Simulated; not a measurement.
## The (111) face of fcc Rh (6-atom slab): surface electronic structure

Wanted: the bands by layer, the work function or ionisation potential, and valence spectra of the (111) face of fcc Rh (6-atom slab).

Main program and level: unnamed code; DFT, PBEsol, plane-wave PAW, default files, scalar-relativistic.

**1. The structure**

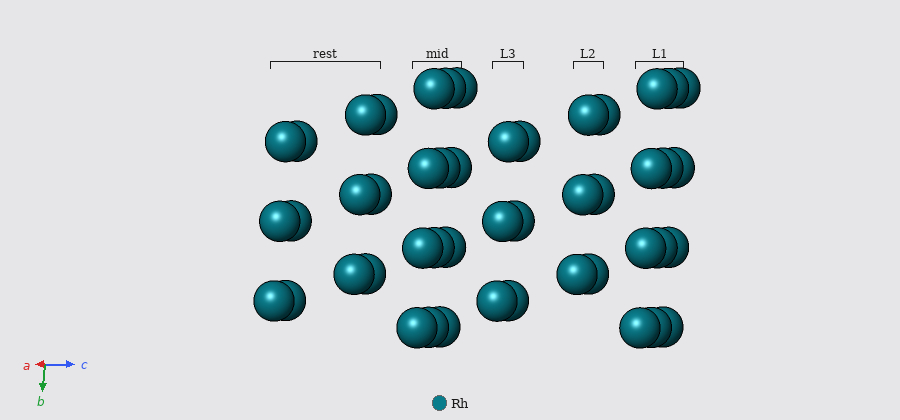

The starting structure, seen from the side, with the c axis across the page (rhodium blue). 2×3×1 cells are drawn. Some periodic images of atoms are drawn too.

The cell holds 6 atoms: 6 Rh. Cell: a = 2.684 Å, b = 2.684 Å, c = 23.957 Å, α = 90.0°, β = 90.0°, γ = 60.0°. It derives from Rh. How the cell was made: stoichiometric; both faces alike. Regions: L1, 1 atom (1 Rh); L2, 1 atom (1 Rh); L3, 1 atom (1 Rh); mid, 1 atom (1 Rh); rest, 2 atoms (2 Rh). Vacuum lies along c.

**2. Relaxing the atoms**

Levels and vacuum steps follow bond lengths, so the atoms are relaxed first. 2 atoms are held to stand for the bulk.

The input, input.yaml:

```yaml
crystal:
  lattice:
    - [2.6839652093, 0.0, 0.0]
    - [1.3419826047, 2.3243820542, 0.0]
    - [0.0, 0.0, 23.9572420838]
  atoms:
    - { symbol: Rh, position: [0.0, 0.0, 0.728683294] }
    - { symbol: Rh, position: [0.333333333, 0.333333333, 0.637209977] }
    - { symbol: Rh, position: [0.666666667, 0.666666667, 0.545736659] }
    - { symbol: Rh, position: [0.0, 0.0, 0.454263341] }
    - { symbol: Rh, position: [0.333333333, 0.333333333, 0.362790023] }
    - { symbol: Rh, position: [0.666666667, 0.666666667, 0.271316706] }
kpoints:
  mp_grid: { grid: [12, 12, 1] }
scf:
  occupations: { method: fermi_dirac, width: 0.05 }
  n_extra_bands: 8
hamiltonian:
  xc: pbesol
  pseudopotentials: { kind: paw }
output:
  forces: true
  write_potential: true
  volumetric_format: []
relax:
  f_tol: 0.03
  max_steps: 45
  constraints: [{ sites: [2, 3] }]
```

Command:

```console
> dft run input.yaml --threads 4 --pin off --max-ram 8192MiB --backend cpu --events-out ev --progress --plain --runs-dir out
```

Numbers of over 12 decimals in the logs are rounded to 6 here.

The program printed:

```text
scf.n_extra_bands = 8 over 51 filled bands (N_el = 102.0): the run solves 59 bands
Engine: dft, x86_64-unknown-linux-gnu
Pseudopotentials: kind: paw
Pseudopotential: Rh, paw, valence charge 17, recommended cutoff 420 eV (normal), Rh.paw
Functional definition: PBEsol
  exchange = pbesol_x
  correlation = pbesol_c
Crystal: 6 atoms, lattice volume = 149.459 Å³
Basis set: ecut = 420 eV, 2967 PW (Γ), exchange–correlation on 36×36×324 points (8 copies of the dense FFT grid, shifted against one another)
Bands: 59, of which v1, the nominal top of the filled ones, is band 51 counted from 1 (50 counted from 0)
Symmetry: 12 space group operations
Space group: P-3m1 (ITA 164), of the structure as read, at distance tolerance 5.3e-5 Å
k-points: 19 of 144
Non-local potential: Rh, projectors of the file, l = 0: 3, l = 1: 2, l = 2: 2, l = 3: 1
PAW form: soft (Blöchl's): semilocal exchange-correlation on the pseudo side does not see the compensation charge
PAW frozen core: Rh, regenerated for the run's functional, and the local potential with it (the file was generated under x = pbe(κ = 0.804, μ = 0.219515), c = pbe(β = 0.066725))
PAW one-centre angular grid: Rh, 590 points (default); XC on 64 Gauss nodes
Initial density: superposition of atomic densities (neutral atoms: chi_scale 0, normalization atom), corrected by the library's trained network
Initial wavefunctions: pseudopotential atomic-orbital guess
Functional: x = pbesol(κ = 0.804, μ = 0.123457), c = pbesol(β = 0.046)
SCF iter   1: F=—  HF=-38030.601887 eV  |F-HF|=—  |Δ(HF+E_count)|=         —  Δρ=9.45e-3  dr2=3.45e-1  ethr=1.77e-3  ⟨swp⟩=8.4  Hψ=4932  notcnv=0  defer=4
preconditioner: auto → LDOS  [metal: Δε(μ)=0.039 eV  Ē_g=4.762 eV  σ=0.050 eV  W_gap=0.19  n_scr=18 (ndim 8)  ℏωp=22.3 eV  f_vac=0.409  D(μ)=7.79/eV (n_scr^D=88)  β→1.0]
SCF iter   2: F=—  HF=-38030.609292 eV  |F-HF|=—  |Δ(HF+E_count)|=   7.41e-3  Δρ=9.37e-3  dr2=1.88e-1  ethr=3.39e-4  ⟨swp⟩=3.0  Hψ=2238  notcnv=0  defer=7
SCF iter   3: F=—  HF=-38030.577600 eV  |F-HF|=—  |Δ(HF+E_count)|=   3.17e-2  Δρ=1.45e-3  dr2=7.82e-3  ethr=1.84e-4  ⟨swp⟩=2.1  Hψ=1753  notcnv=0  defer=7
SCF iter   4: F=—  HF=-38030.576738 eV  |F-HF|=—  |Δ(HF+E_count)|=   8.62e-4  Δρ=5.19e-4  dr2=1.18e-3  ethr=7.67e-6  ⟨swp⟩=2.0  Hψ=1615  notcnv=0  defer=7
SCF iter   5: F=—  HF=-38030.576727 eV  |F-HF|=—  |Δ(HF+E_count)|=   1.11e-5  Δρ=1.35e-4  dr2=9.68e-5  ethr=1.16e-6  ⟨swp⟩=2.3  Hψ=1871  notcnv=0  defer=7
SCF iter   6: F=-38030.576742 eV  HF=-38030.576744 eV  |F-HF|=1.79e-6  |Δ(HF+E_count)|=   1.65e-5  Δρ=5.36e-5  dr2=4.74e-6  ethr=2.21e-8  ⟨swp⟩=13.5  Hψ=11310  notcnv=0
SCF 1 converged in 6 iterations: F = -38030.576742 eV  dr2 = 4.74e-6
  Residual-converged pass: ⟨swp⟩=1.0  Hψ=1197  notcnv=0  max |occ|·‖R‖ = 7.0e-9 eV (tolerance 1.0e-8 eV)  dr2=4.74e-6  dr2_onsite=3.95e-7  max |Δocc| = 3.8e-11
  greatest PAW one-centre occupation: 1.000 electrons in one spin orbital (limit 2), on the Rh atom at site 3 (counted from 0), in its partial waves of l = 0
relax step   1: F+E_penalty+E_count = -38030.57674182 eV  Δ(F+E_penalty+E_count) = +0.000e0 eV  max|allowed force component| = 4.883e-1 eV/Å  Δτ_max = 0.0000 Å  (6 SCF iters, dr2 threshold 2.25e-5 eV, accepted)
Initial density: handed on by an earlier stage of this run
Initial wavefunctions: those handed on with the density
SCF iter   1: F=—  HF=-38030.674910 eV  |F-HF|=—  |Δ(HF+E_count)|=         —  Δρ=2.27e-2  dr2=3.37e0  ethr=3.10e-3  ⟨swp⟩=5.8  Hψ=2949  notcnv=0  defer=1
preconditioner: auto → LDOS  [metal: Δε(μ)=0.044 eV  Ē_g=4.891 eV  σ=0.050 eV  W_gap=0.21  n_scr=18 (ndim 8)  ℏωp=22.3 eV  f_vac=0.422  D(μ)=7.16/eV (n_scr^D=76)  β→1.0]
SCF iter   2: F=—  HF=-38030.633230 eV  |F-HF|=—  |Δ(HF+E_count)|=   4.17e-2  Δρ=1.34e-2  dr2=4.89e-1  ethr=3.10e-3  ⟨swp⟩=2.0  Hψ=1399  notcnv=0  defer=6
SCF iter   3: F=—  HF=-38030.598511 eV  |F-HF|=—  |Δ(HF+E_count)|=   3.47e-2  Δρ=3.52e-3  dr2=1.80e-2  ethr=4.79e-4  ⟨swp⟩=2.2  Hψ=1575  notcnv=0  defer=6
SCF iter   4: F=—  HF=-38030.596110 eV  |F-HF|=—  |Δ(HF+E_count)|=   2.40e-3  Δρ=5.49e-4  dr2=7.98e-4  ethr=1.76e-5  ⟨swp⟩=2.9  Hψ=2037  notcnv=0  defer=6
SCF iter   5: F=—  HF=-38030.596188 eV  |F-HF|=—  |Δ(HF+E_count)|=   7.74e-5  Δρ=2.01e-4  dr2=6.06e-5  ethr=7.82e-7  ⟨swp⟩=2.3  Hψ=1711  notcnv=0  defer=6
SCF iter   6: F=—  HF=-38030.596188 eV  |F-HF|=—  |Δ(HF+E_count)|=   3.42e-7  Δρ=7.71e-5  dr2=2.14e-5  ethr=1.46e-8  ⟨swp⟩=14.1  Hψ=12792  notcnv=0
SCF iter   7: F=-38030.596192 eV  HF=-38030.596194 eV  |F-HF|=1.76e-6  |Δ(HF+E_count)|=   5.48e-6  Δρ=3.08e-5  dr2=4.24e-6  ethr=1.46e-8  ⟨swp⟩=12.8  Hψ=10304  notcnv=0
SCF 2 converged in 7 iterations: F = -38030.596192 eV  dr2 = 4.24e-6
  greatest PAW one-centre occupation: 1.000 electrons in one spin orbital (limit 2), on the Rh atom at site 4 (counted from 0), in its partial waves of l = 0
relax step   2: F+E_penalty+E_count = -38030.59619174 eV  Δ(F+E_penalty+E_count) = -1.945e-2 eV  max|allowed force component| = 3.613e-1 eV/Å  Δτ_max = 0.1445 Å  (7 SCF iters, dr2 threshold 1.49e-5 eV, accepted)
iter 1 solved again at ethr=3.54e-4 eV; its pass at ethr=3.10e-3 eV (dr2=3.61e-1 eV) is discarded
SCF iter   1: F=—  HF=-38030.625246 eV  |F-HF|=—  |Δ(HF+E_count)|=         —  Δρ=8.11e-3  dr2=3.77e-1  ethr=3.54e-4  ⟨swp⟩=1.4  Hψ=3463  notcnv=0  defer=8
preconditioner: auto → LDOS  [metal: Δε(μ)=0.025 eV  Ē_g=4.833 eV  σ=0.050 eV  W_gap=0.12  n_scr=18 (ndim 8)  ℏωp=22.3 eV  f_vac=0.415  D(μ)=7.76/eV (n_scr^D=88)  β→1.0]
SCF iter   2: F=—  HF=-38030.618768 eV  |F-HF|=—  |Δ(HF+E_count)|=   6.48e-3  Δρ=3.92e-3  dr2=2.10e-2  ethr=3.54e-4  ⟨swp⟩=2.0  Hψ=1286  notcnv=0  defer=8
SCF iter   3: F=—  HF=-38030.614518 eV  |F-HF|=—  |Δ(HF+E_count)|=   4.25e-3  Δρ=1.26e-3  dr2=3.27e-3  ethr=2.06e-5  ⟨swp⟩=3.7  Hψ=2653  notcnv=0  defer=8
SCF iter   4: F=—  HF=-38030.613980 eV  |F-HF|=—  |Δ(HF+E_count)|=   5.38e-4  Δρ=2.66e-4  dr2=6.42e-4  ethr=3.21e-6  ⟨swp⟩=2.1  Hψ=1641  notcnv=0  defer=8
SCF iter   5: F=—  HF=-38030.613968 eV  |F-HF|=—  |Δ(HF+E_count)|=   1.24e-5  Δρ=1.06e-4  dr2=5.70e-5  ethr=6.30e-7  ⟨swp⟩=2.1  Hψ=1606  notcnv=0  defer=8
SCF iter   6: F=-38030.613970 eV  HF=-38030.613970 eV  |F-HF|=4.32e-7  |Δ(HF+E_count)|=   1.90e-6  Δρ=4.41e-5  dr2=4.07e-6  ethr=8.00e-9  ⟨swp⟩=13.6  Hψ=11014  notcnv=0
SCF 3 converged in 6 iterations: F = -38030.613970 eV  dr2 = 4.07e-6
  Residual-converged pass: ⟨swp⟩=1.0  Hψ=1197  notcnv=0  max |occ|·‖R‖ = 7.0e-9 eV (tolerance 1.0e-8 eV)  dr2=4.07e-6  dr2_onsite=1.64e-7  max |Δocc| = 1.7e-10
relax step   3: F+E_penalty+E_count = -38030.61397013 eV  Δ(F+E_penalty+E_count) = -1.778e-2 eV  max|allowed force component| = 1.907e-2 eV/Å  Δτ_max = 0.0556 Å  (6 SCF iters, dr2 threshold 8.16e-6 eV, accepted)
iter 1 solved again at ethr=4.06e-9 eV; its pass at ethr=3.10e-3 eV (dr2=4.14e-6 eV) is discarded
SCF iter   1: F=—  HF=-38030.613982 eV  |F-HF|=—  |Δ(HF+E_count)|=         —  Δρ=4.42e-5  dr2=4.14e-6  ethr=4.06e-9  ⟨swp⟩=1.0  Hψ=2736  notcnv=0  defer=8
preconditioner: auto → LDOS  [metal: Δε(μ)=0.031 eV  Ē_g=4.834 eV  σ=0.050 eV  W_gap=0.15  n_scr=18 (ndim 8)  ℏωp=22.3 eV  f_vac=0.415  D(μ)=7.80/eV (n_scr^D=88)  β→1.0]
SCF iter   2: F=—  HF=-38030.613974 eV  |F-HF|=—  |Δ(HF+E_count)|=   8.23e-6  Δρ=2.50e-5  dr2=2.04e-6  ethr=4.06e-9  ⟨swp⟩=2.1  Hψ=1640  notcnv=0  defer=8
SCF iter   3: F=—  HF=-38030.613973 eV  |F-HF|=—  |Δ(HF+E_count)|=   4.28e-7  Δρ=1.35e-5  dr2=8.12e-7  ethr=2.00e-9  ⟨swp⟩=2.2  Hψ=1835  notcnv=0  defer=8
SCF iter   4: F=-38030.613973 eV  HF=-38030.613973 eV  |F-HF|=3.93e-9  |Δ(HF+E_count)|=   8.68e-8  Δρ=6.29e-6  dr2=9.00e-8  ethr=9.80e-11  ⟨swp⟩=9.7  Hψ=9485  notcnv=0
SCF 4 converged in 4 iterations: F = -38030.613973 eV  dr2 = 9.00e-8
relax step   4: F+E_penalty+E_count = -38030.61397339 eV  Δ(F+E_penalty+E_count) = -3.263e-6 eV  max|allowed force component| = 1.887e-2 eV/Å  Δτ_max = 0.0000 Å  (4 SCF iters, accepted)
NSCF: frozen V_eff on 19 k-points
the band table was solved once a step of the walk had ended and its energy, with any forces and stress, was formed, with the checks that follow a solve (4841 applications of the Hamiltonian). They found nothing against the state; the energy, forces and stress were not computed again (output.eigenvalues in the input reference)
WARN: The output density's exchange-correlation potential varies sharply where the density is thin. Do not read a vacuum level from v_tot or v_xc, or from such a field of the output density. On a cell that repeats whose density bears no net charge and no dipole along the vacuum's axis use v_es (v_loc + v_h of the components); under efield.dipole_correction with no amplitude use v_es + v_field, which holds any externa [...]
SCF converged after 4 iterations
Free energy (F): -38030.613973 eV
Harris-Foulkes:  -38030.613973 eV  (|F-HF|=3.93e-9)
Internal energy: -38030.550303 eV  (E = F + TS)
E sigma→0 (E₀):  -38030.582138 eV
Entropy (-TS):   -0.063671 eV (-10.612 meV/atom)
Fermi energy:    9.946042 eV
--- Per-component energies (eV) ---
  E_band       = -1769.612137
  E_kinetic    = 3437.949765
  E_local      = -138902.937481  (includes V_loc(G=0)·N_el)
  E_nonlocal   = 2140.968974
  E_hartree    = 67425.209739
  E_xc         = -1321.329125
  E_vxc        = -1664.622258  (∫ρ·V_xc dr)
  E_paw        = -21143.956478  (= ΣΔE_a)
  E_vpaw       = -1631.403888  (= ΣTr[D̂ρ^β])
  E_aug_tail   = 0.004836  (compensation charges beyond the density's cutoff)
  E_ewald      = 50331.882270
  E_core_change = 1.657198  (= ΣΔE_core)
  E_smearing   = -0.063671  (= −TS)
  E_closure    = -0.000000  (closes the sum)
  Σ components = -38030.613973   (vs F -38030.613973, Δ=0.00e0)
--- Forces (eV/Å), atoms counted from 1 ---
  atom   1  Rh    -0.00000000    -0.00000000     0.01886850
  atom   2  Rh     0.00000000     0.00000000    -0.01029510
  atom   3  Rh    -0.00000000    -0.00000000     0.00568894
  atom   4  Rh     0.00000000     0.00000000    -0.00568894
  atom   5  Rh     0.00000000    -0.00000000     0.01029510
  atom   6  Rh     0.00000000     0.00000000    -0.01886850
  max |Σ_I F_I| component: 4.05e-18 eV/Å
--- Band table (eV; the first three rows and the last of 19) ---
  k-point 0: bands = [... 47 lower, 8.8847, 8.8847, 8.9051, 8.9051, 9.1295, 9.1295, 9.6528, 9.6528, ... 4 higher]
  k-point 1: bands = [... 47 lower, 8.6275, 8.6346, 8.9184, 8.9483, 9.1966, 9.2094, 9.3706, 9.6492, ... 4 higher]
  k-point 2: bands = [... 47 lower, 8.2245, 8.4253, 8.5063, 8.7548, 8.9165, 9.2660, 9.2790, 9.6963, ... 4 higher]
  k-point 18: bands = [... 47 lower, 8.9464, 9.8835, 9.8835, 10.1028, 10.2583, 10.2583, 10.3380, 16.7049, ... 4 higher]
--- Relaxed structure (4 steps of the walk, 4 accepted, 0 SCFs on fresh bases) ---
  F+E_penalty+E_count = -38030.61397339 eV   max|allowed force component| = 1.887e-2 eV/Å
  atoms:
    - { symbol: Rh, position: [0, 0, 0.724970] }
    - { symbol: Rh, position: [0.333333, 0.333333, 0.636037] }
    - { symbol: Rh, position: [0.666667, 0.666667, 0.545736659] }
    - { symbol: Rh, position: [0.0, 0.0, 0.454263] }
    - { symbol: Rh, position: [0.333333, 0.333333, 0.363963] }
    - { symbol: Rh, position: [0.666667, 0.666667, 0.275030] }
```

Elapsed: 8.7 s, on 4 threads of Intel Xeon at 2.80GHz (Skylake/Cascade Lake), shared host; peak memory 0.59 GiB; 30 s of CPU time.

Step by step:

| step | energy less that of the first step (eV) | largest force component (eV/Å) |
| --- | --- | --- |
| 1 | 0.0000 | 0.4883 |
| 2 | -0.0194 | 0.3613 |
| 3 | -0.0372 | 0.0191 |
| 4 | -0.0372 | 0.0189 |

The run keeps the 12 symmetry operations that it works with, so distortions that break them were not tested.

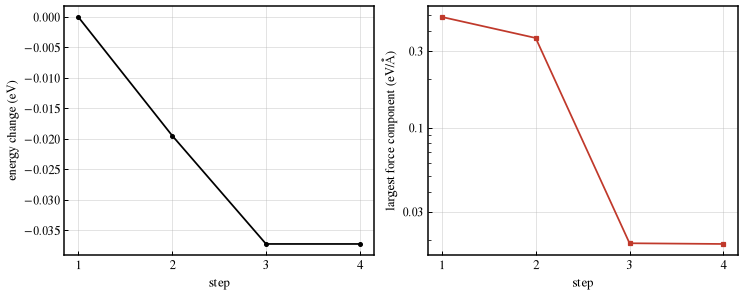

Energy and largest force along the relaxation.

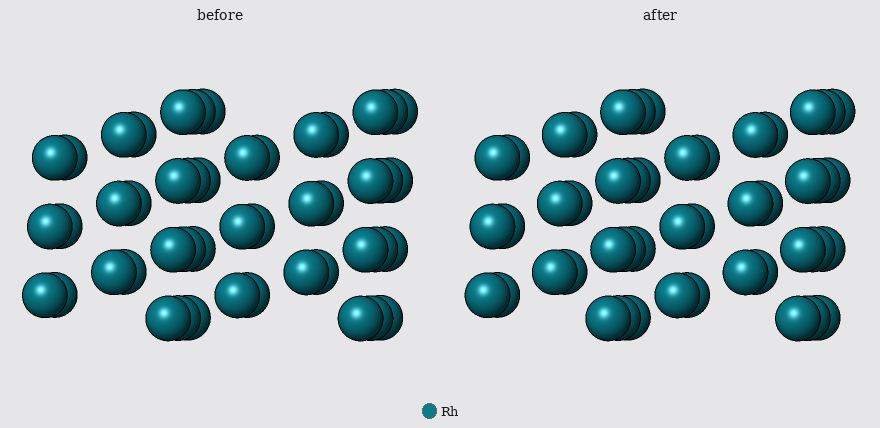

Before and after, at one scale.

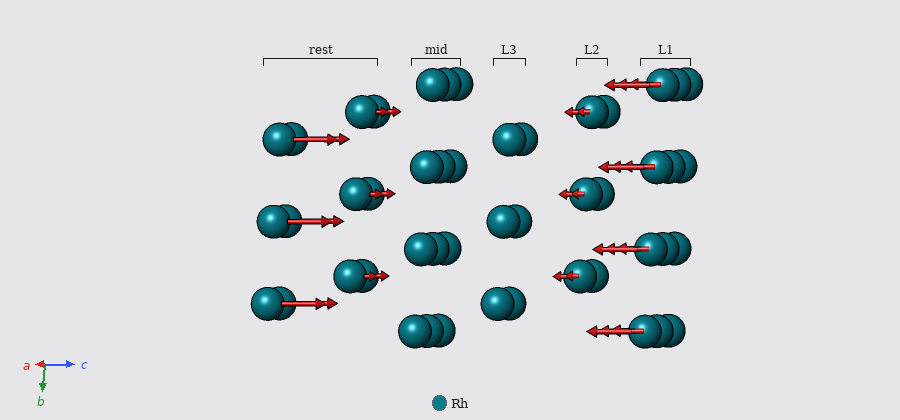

Displacements in the relaxation, exaggerated; the longest in the cell stands for 0.09 Å. 2×3×1 cells are drawn. Some periodic images of atoms are drawn too.

The atoms that moved most (Å):

| atom | dx | dy | dz | length |
| --- | --- | --- | --- | --- |
| Rh6 | 0.000 | 0.000 | 0.089 | 0.089 |
| Rh1 | 0.000 | 0.000 | -0.089 | 0.089 |
| Rh2 | 0.000 | 0.000 | -0.028 | 0.028 |
| Rh5 | 0.000 | 0.000 | 0.028 | 0.028 |

The relaxed structure:

```xyz
6
Lattice="2.6840 0.0000 0.0000 1.3420 2.3244 0.0000 0.0000 0.0000 23.9572" Properties=species:S:1:pos:R:3
Rh    0.0000    0.0000   17.3683
Rh    1.3420    0.7748   15.2377
Rh    2.6840    1.5496   13.0743
Rh    0.0000    0.0000   10.8829
Rh    1.3420    0.7748    8.7196
Rh    2.6840    1.5496    6.5890
```

Numbers from this step:

```yaml
free_energy: -38030.6140 eV
energy_at_zero_smearing: -38030.5821 eV
smearing_term_ts: 0.06367 eV
fermi_energy: 9.946 eV
symmetry_operations: 12
work_function_upper_face: 5.258 eV
work_function_lower_face: 5.258 eV
```

The relaxation ends 6.2 meV an atom lower, with a largest force component of 0.019 eV/Å on the free atoms.

[end of part 1 of 3]

[Logs are printed without paths, hosts, clocks, repeated set-up lines and the standing remarks that a program may print on its own settings, such as how far it seeks lower states.]

[Hosts, paths, dates, database ids (printed as entryN), source tags and the programs' standing remarks are cut or masked in the printed files.]

[Maps of the electrostatic potential energy from the program leave out the sawtooth potential of an applied field or a dipole correction, so their vacuum need not be flat; work functions include it.]
